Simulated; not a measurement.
Run report: CH$_{2}$FNSi, single-point calculation

System: CH$_{2}$FNSi.
Method: RKS BLYP/6-31++G**.

Some settings of this run were made unusual or wrong on purpose. The geometry was changed on purpose from one at this level: PBE0-D4/def2-TZVP.

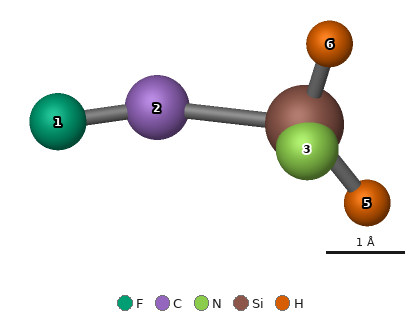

**Figure 1.** The structure (ball-and-stick view, seen at a tilt; atoms are numbered from 1 in the order of the input).

Input file:
```yaml
crystal:
  periodic: [false, false, false]
  atoms:
    - {symbol: F, position_ang: [1.314597, -1.680684, 0.778962]}
    - {symbol: C, position_ang: [0.424225, -0.917771, 0.209798]}
    - {symbol: N, position_ang: [0.006167, 1.224846, -0.123577]}
    - {symbol: Si, position_ang: [-0.293833, 0.924846, -0.173577]}
    - {symbol: H, position_ang: [-0.051695, 1.518216, -1.423913]}
    - {symbol: H, position_ang: [-1.135282, 1.255112, 0.767757]}
basis:
  gaussian: {orbitals: "6-31++G**"}
hamiltonian: {xc: {name: BLYP}}
scf: {lower_state_search: off}
```

Machine: 2 threads of AMD EPYC, 11 GiB of memory available, shared host.

Launch command:
```bash
dft run in.yaml --threads 2 --pin off --events-out ev --progress --plain --max-ram 4352MiB
```

Output:
```
Functional definition: BLYP
  name "BLYP"
  cite "Becke, Phys. Rev. A 38, 3098 (1988) doi:10.1103/PhysRevA.38.3098"
  cite "Lee, Yang & Parr, Phys. Rev. B 37, 785 (1988) doi:10.1103/PhysRevB.37.785"
  parameter beta = 0.0042
  parameter a = 0.04918
  parameter b = 0.132
  parameter c = 0.2533
  parameter d = 0.349
  exchange = b88_x(beta = beta)
  correlation = lyp_c(a = a, b = b, c = c, d = d)
these checks for a lower state are left out or cut short: stability, starts, cluster_reference, orbital_swaps, neighbouring_geometries, increment
893 factors; their error is unknown
mean field evaluation 1: about -12653.3593 eV, gradient 1.2e2 eV
mean field evaluation 2: about -12498.2525 eV, gradient 2.2e2 eV
mean field evaluation 4: about -12625.2318 eV, gradient 1.1e2 eV
mean field evaluation 8: about -12679.2115 eV, gradient 1.1e-1 eV
a density is far from that of the atoms, so the factors are made again for it
881 factors; integrals over basis functions are off by at most 6.3e-4 eV
mean field evaluation 16: about -12679.1676 eV, gradient 1.6e-1 eV
mean field -12679.15542148 eV, -465.9503674992 hartree, gradient 5.7e-6 eV, S^2 0.000000; 0 other end points of the search recorded, 0 dependent functions left out
reference -12679.15575815 eV, -465.9503798716 hartree; 19, 19 occupied and 73, 73 virtual orbitals, 881 factors
Total energy: -12679.15575815 eV, -465.9503798716 hartree
Checks for a lower state left out: stability, starts, cluster_reference, orbital_swaps, neighbouring_geometries, increment
```

What the run reported:

| quantity | value |
| --- | --- |
| outcome | converged |
| total energy | −12679.1558 eV |
| wall time | 1.4 s (CPU time 2.6 s) |
| peak memory | 0.32 GiB |

What went wrong:

This input holds a deliberate fault: two atoms are placed far too close. The run converged all the same; its numbers are those of the faulty input and shouldn't be used.
